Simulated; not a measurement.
# Charge state −1 of H_C in SiC (P6_3mc), part 2 of 2

Aim: the structure, spin and electronic states of H_C in SiC (P6_3mc) with charge −1. The model is a cell of 108 host atoms with 1 C taken out and 1 H put in.

Plane-wave PAW DFT, r2SCAN; relaxation and single points of a defect supercell at fixed charge in a uniform background.

So far: Set-up; Relaxation, r2SCAN.

## (2) Relaxation, r2SCAN (continued)

Level of this step: plane-wave PAW DFT, r2SCAN; relaxation of all atoms of a defect supercell at fixed charge in a uniform background; PAW set soft_1.

Relaxation path:

```csv
step,energy less that of the first step (eV),largest force component (eV/Å)
1,0.0000,2.0908
2,-2.9352,1.6880
3,-4.0716,0.9583
4,-4.5373,0.8645
5,-4.8282,0.5852
6,-4.9762,0.4075
7,-4.9969,0.4658
8,-5.0302,0.0937
9,-5.0339,0.0818
10,-5.0386,0.0602
11,-5.0409,0.0466
12,-5.0416,0.0335
13,-5.0420,0.0247
14,-5.0421,0.0230
15,-5.0422,0.0093
```

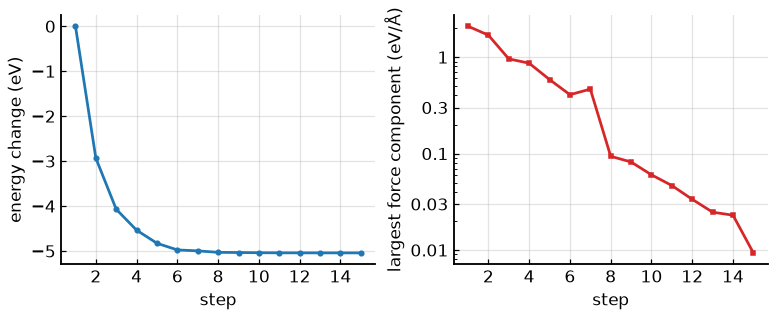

Energy and largest force along the relaxation.

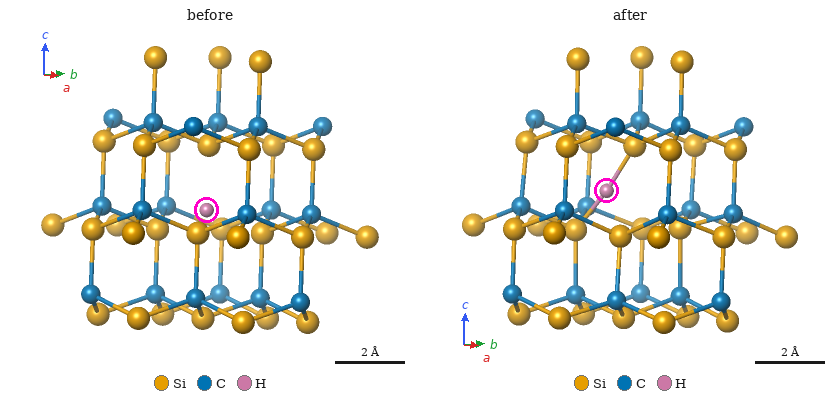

Before and after: the atoms that start within 5 Å of the centre. H59, which moves most, is ringed if it is among them.

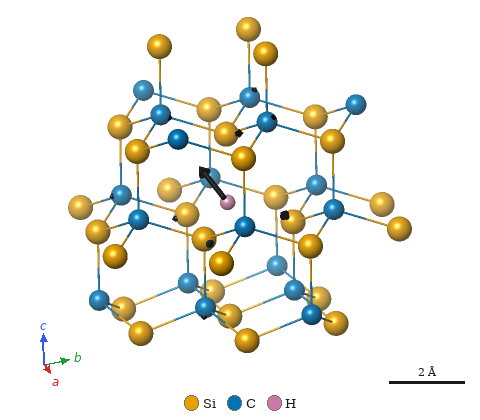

Displacements in the relaxation from the typed sites near the centre, exaggerated, the mean shift taken out; the longest in the cell stands for 0.97 Å.

The atoms that moved most (Å, from the sites as typed, ahead of the random displacement, the mean shift of all atoms taken out):

```csv
atom,dx,dy,dz,length
H59,-0.710,-0.396,0.525,0.968
Si101,0.127,-0.157,0.144,0.248
Si89,-0.122,0.097,-0.098,0.185
Si51,-0.027,0.159,-0.005,0.161
Si53,-0.003,-0.104,-0.032,0.109
C57,-0.041,0.051,0.059,0.088
C92,0.022,-0.015,-0.076,0.081
C11,-0.027,-0.070,-0.013,0.076
```

The largest force component ends at 0.0093 eV/Å, within the tolerance of 0.02 eV/Å. The energy fell by 5.04 eV, counted from the randomly displaced start.

Neighbours of H59 at the end:

```csv
atom,distance (Å)
Si53,1.569
Si51,1.618
Si101,2.407
C23,2.466
C45,2.473
Si89,2.501
C11,2.549
C57,2.596
```

## (3) Levels and charges at this geometry

The relaxed structure is kept and the sampling changed to a 2×2×2 shifted mesh. This run also reports how far each state near the gap is spread.

The sampling is now a 2×2×2 shifted mesh.

qm1.point/input.yaml reads:

```yaml
crystal:
  checkpoint: "../qm1.relax_smeared.run"
  host: checkpoint
total_charge: -1
basis:
  ecutwfc: 500
  xc_grid: 2
hamiltonian:
  xc: r2scan
  pseudopotentials: { kind: paw, paw: { folder: soft_1 } }
kpoints:
  mp_grid: { grid: [2, 2, 2], shift: [0.5, 0.5, 0.5] }
scf:
  occupations: { method: fermi_dirac, width: 0.01 }
  max_iter: 100
output:
  forces: true
  eigenvalues: true
  charged_corrections:
    epsilon: [7.09, 7.09, 7.35]
    static_epsilon: [10.43, 10.43, 10.95]
    defect_position: [0.555556, 0.444444, 0.541528]
  eigenstates: { localisation: true }
  populations: true
  band_densities: [{ bands: [v1, v1] }, { bands: [c1, c1] }]
  write_density: true
  write_potential: true
  volumetric_format: npy
checkpoint:
  read: "../qm1.relax_smeared.run"
  write: "../qm1.point.run"
  compress: false
  write_wavefunctions: false
  write_every: 100000
```

On the command line:

```sh
$ dft run input.yaml --threads 4 --pin off --max-ram 15073MiB --backend cpu --events-out ev --progress --plain --runs-dir out
```

Numbers of over 12 decimals in the logs are rounded to 6 here.

The program printed:

```text
[...]
crystal.checkpoint: the structure is that of <dir>, a `relax` run, at its step 15: its result, under r2scan at a charge of -1 e; 108 atoms read, 0 with a starting moment; crystal.structure_sha256 for this input is
[...]
Crystal: 108 atoms, lattice volume = 1116.095 Å³
Basis set: ecut = 500 eV, 28399 PW (Γ), exchange–correlation on 144×144×240 points (8 copies of the dense FFT grid, shifted against one another)
Bands: 323, of which v1, the nominal top of the filled ones, is band 215 counted from 1 (214 counted from 0)
Symmetry: 1 space group operations
[...]
k-points: 4 of 8 (time reversal used)
[...]
SCF iter   7: F=-47879.808767 eV  HF=-47879.808767 eV  |F-HF|=1.89e-10  |Δ(HF+E_count)|=   1.28e-8  Δρ=6.92e-7  dr2=5.89e-9  dr2_τ=4.49e-10  ethr=2.33e-11  ⟨swp⟩=14.5  Hψ=9010  notcnv=0
SCF 1 converged in 7 iterations: F = -47879.808767 eV  dr2 = 5.89e-9
[...]
SCF converged after 7 iterations
Free energy (F): -47879.808767 eV
[...]
Internal energy: -47879.808767 eV  (E = F + TS)
E sigma→0 (E₀):  -47879.808767 eV
Fermi energy:    11.478234 eV
[...]
--- Forces (eV/Å), atoms counted from 1 ---
  atom   1  Si     0.04109713    -0.02301322     0.04497184
  atom   2  Si    -0.03391536     0.03536127     0.01722267
  [... 42 atoms left out ...]
  atom  45  C     -0.00547341     0.02140502    -0.01354475
  [... 1 atom left out ...]
  atom  47  C     -0.06072557     0.03290382    -0.01264876
  [... 3 atoms left out ...]
  atom  51  Si     0.07319964    -0.07109311     0.04548623
  [... 1 atom left out ...]
  atom  53  Si    -0.04823283     0.08631631     0.05988913
  [... 5 atoms left out ...]
  atom  59  H     -0.18054101    -0.03937283    -0.11419531
  [... 11 atoms left out ...]
  atom  71  C     -0.03208016    -0.01214202     0.00239130
  [... 17 atoms left out ...]
  atom  89  Si     0.14356336     0.00523120     0.05387628
  [... 5 atoms left out ...]
  atom  95  C      0.01084284     0.02987851    -0.06125449
  [... 5 atoms left out ...]
  atom 101  Si     0.05334381     0.05749027    -0.01399729
  [... 2 atoms left out ...]
  atom 104  C      0.06820927    -0.06926577    -0.02472825
  [... 4 atoms left out ...]
  max |Σ_I F_I| component: 2.55e-2 eV/Å
[...]
F Makov-Payne    = n/a  (the rows are of the electrons' constant alone; dft place-levels tells what screens the charge)
[...]
--- Band table (eV) ---
[...]
[... further k-points left out ...]
--- Löwdin populations: 108 sites ---
  site symbol       q [e]
     0     Si      2.9398
     1     Si      2.9376
  [... 42 atoms left out ...]
    44      C      4.9497
  [... 1 atom left out ...]
    46      C      4.9342
  [... 3 atoms left out ...]
    50     Si      3.2858
  [... 1 atom left out ...]
    52     Si      3.2357
  [... 5 atoms left out ...]
    58      H      1.1241
  [... 11 atoms left out ...]
    70      C      4.9372
  [... 17 atoms left out ...]
    88     Si      3.3461
  [... 5 atoms left out ...]
    94      C      4.9526
  [... 5 atoms left out ...]
   100     Si      3.3335
  [... 2 atoms left out ...]
   103      C      4.9633
  [... 4 atoms left out ...]
  spilling = 0.010371 (of n_electrons = 430.000000)
--- Band densities, each state counted as filled ---
  window                                       electrons  max residual (eV)  cut levels
  bands: [v1, v1]                               2.000000             3.4e-9           0
  bands: [c1, c1]                               2.000000             3.9e-4           0
```

The job ended after 3.1 min (4 threads of Arm Neoverse V2, shared host; peak memory 8 GiB; 12 min of CPU time).

In the SCF lines HF is the Harris–Foulkes energy and dr2 the Hartree energy of the density residual, in eV; the loop may stop once dr2 is under the threshold and the program's other checks hold. Hψ counts applications of the Hamiltonian.

Under r2SCAN at a 2×2×2 shifted mesh the largest force component on this structure is 0.18 eV/Å, so it isn't at rest in these settings.

From eigenstates.tsv, first k-point; energies on the run's zero. The participation number counts the atoms that a state is spread over, of 108; bands count from 0.

```csv
spin,band,energy (eV),occupation,participation,largest share on,share
both,209,8.768,2.00,76.7,C55,0.03
both,210,8.800,2.00,78.1,C24,0.02
both,211,8.883,2.00,72.0,C105,0.03
both,212,8.978,2.00,78.6,C35,0.02
both,213,9.701,2.00,15.2,Si101,0.15
both,214,10.811,2.00,15.8,Si51,0.13
both,215,11.913,0.00,31.5,Si89,0.09
both,216,12.190,0.00,81.2,Si28,0.02
both,217,12.271,0.00,85.0,Si100,0.02
both,218,12.477,0.00,78.5,Si89,0.04
both,219,12.617,0.00,66.4,Si101,0.05
```

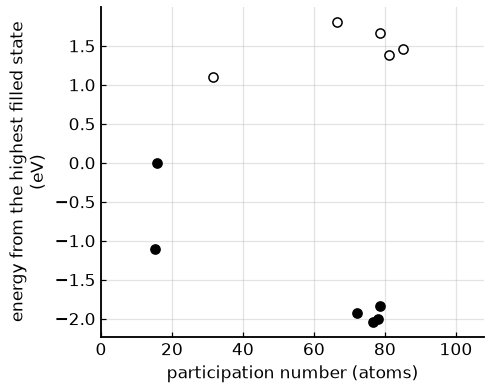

States next to the filling edge at the first k-point: energy against spread. Filled marks are occupied, open marks empty.

Under r2SCAN at the first k-point of a 2×2×2 shifted mesh, the highest filled state is spread over 16 of 108 atoms, and the lowest empty one, 1.10 eV above it, is spread over 32 of 108 atoms.

Löwdin populations of the atoms near the centre, and their excess over far atoms of the same element, which can also hold differences between inequivalent host sites (the log counts sites from 0):

```csv
atom,distance from the centre (Å),electrons,excess
H59,0.97,1.124,-
Si101,1.70,3.333,0.384
Si89,1.78,3.346,0.396
Si51,1.89,3.286,0.336
Si53,1.95,3.236,0.286
C71,3.02,4.937,-0.044
C45,3.02,4.950,-0.032
C47,3.03,4.934,-0.048
```

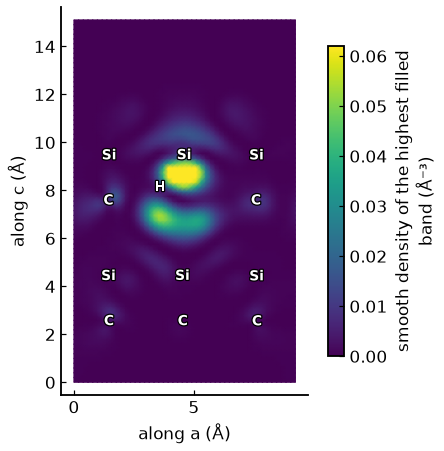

Smooth density of the highest filled band in the ac plane at fractional y = 0.444, through the centre, with atoms of Si and C and H within 0.45 Å of it.

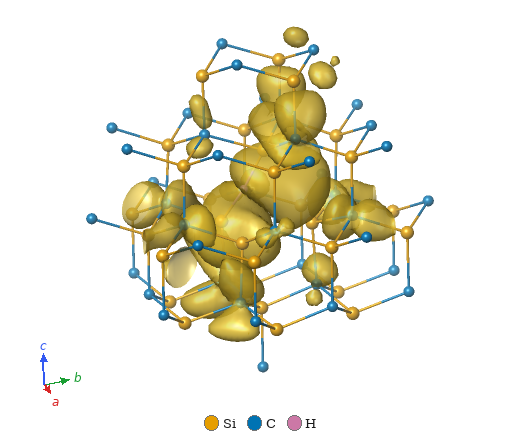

Surface of smooth density of the highest filled band = 0.0079 Å⁻³, which holds about 70 % of the integral of its size. Atoms within 5.5 Å of the centre are drawn.

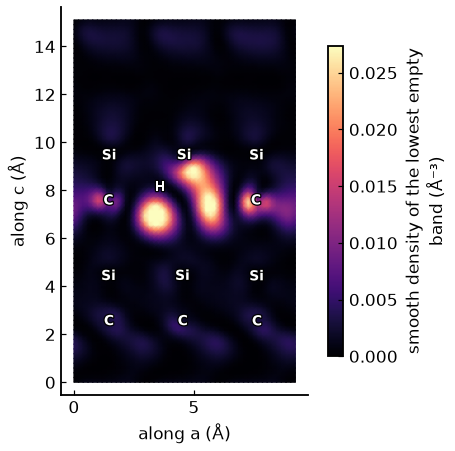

Smooth density of the lowest empty band in the ac plane at fractional y = 0.444, through the centre, with atoms of Si and C and H within 0.45 Å of it.

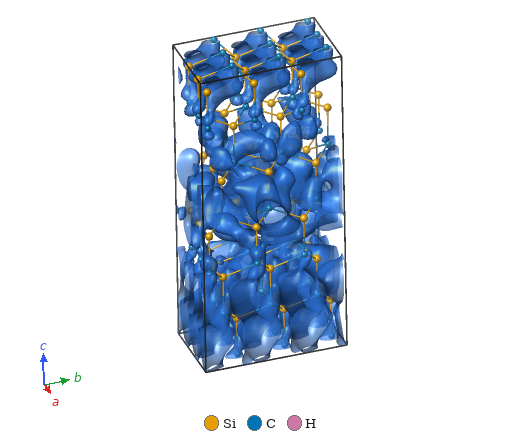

Surface of smooth density of the lowest empty band = 0.0019 Å⁻³, which holds about 70 % of the integral of its size. Bonds to atoms that aren't drawn are left out. H lies hidden behind other atoms in this view.

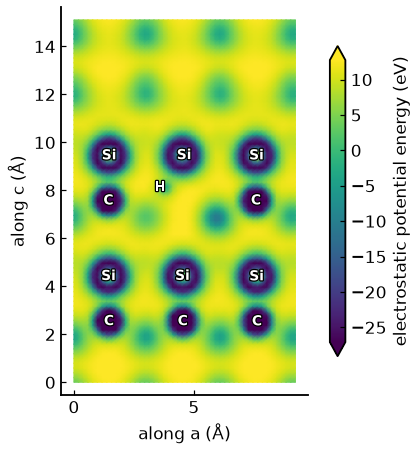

Electrostatic potential energy in the ac plane at fractional y = 0.444, through the centre, with atoms of Si and C and H within 0.45 Å of it. With pseudopotentials it is smooth inside the atoms' cores, unlike the true potential.

From the caveats of place-levels on the r2SCAN run of this state at a 2×2×2 shifted mesh, each cut to its opening words:

- charge −1: its sublattices stand up to 0.0283 Å off the host's, which by the two runs' forces adds about -0.01 eV to its energy against the host's, and moves the band [...]

## (4) What came out

| Item | Value |
| --- | --- |
| charge | −1 |
| total moment | none, the run has no spin polarisation |
| energy gained in the first finished relaxation of this state as set up | 5.04 eV, from the randomly displaced start |
| largest displacement from the ideal sites | 0.97 Å |
| neighbours of H59 | Si 1.57, Si 1.62, Si 2.41, C 2.47, C 2.47, Si 2.50, C 2.55 Å |
| correction by place-levels, image charge and alignment (r2SCAN) | 0.23 eV |
| move of H59 off its site | 0.97 Å |
| highest filled state at the first k-point | spread over 16 of 108 atoms |
| lowest empty state at the first k-point | 1.10 eV above it, spread over 32 of 108 atoms |

At charge −1 the cell relaxes by 5.04 eV from its start (a figure that depends in part on that start) in its first finished relaxation; after the last one (r2SCAN) atoms stand up to 0.97 Å from the ideal sites; at the first k-point the highest filled state is spread over 16 of 108 atoms and the lowest empty one lies 1.10 eV above it. place-levels (r2SCAN) holds charge −1 at 0 μB (lowest) and 2 μB (0.13 eV over the lowest), and puts (0/−1) at 2.22 eV above the valence top, with a gap of 2.37 eV. The energy fell by 5.042 eV from the randomly displaced start; against the sites as typed, H59 ends farthest off, by 0.97 Å, once the mean shift is taken out. H59 ends 0.97 Å from where it was put, so the defect's name tells the start alone. Against a neutral run at the same places, place-levels reads the difference in charge as narrow (1.29 Å where it is widest against the cell, wide from 1.39 Å); the carrier so read can be that of either run. Fixed occupations did not converge here, and a width of 0.01 eV did. Keep in mind: r2SCAN makes the gap too small and tends to spread out bound carriers; force components of up to 0.18 eV/Å remain in a run at the final settings.

[Logs are printed without paths, hosts, clocks, repeated set-up lines and the standing remarks that a program may print on its own settings, such as how far it seeks lower states.]

[Hosts, paths, dates, database ids (printed as entryN), source tags and the programs' standing remarks are cut or masked in the printed files.]

[A defect's name tells the site on which it was built; relaxed atoms can leave that site.]

[For some hosts the program warned that the k-mesh of the response run may be too coarse for force constants and the static dielectric constant; such warnings are not shown here.]
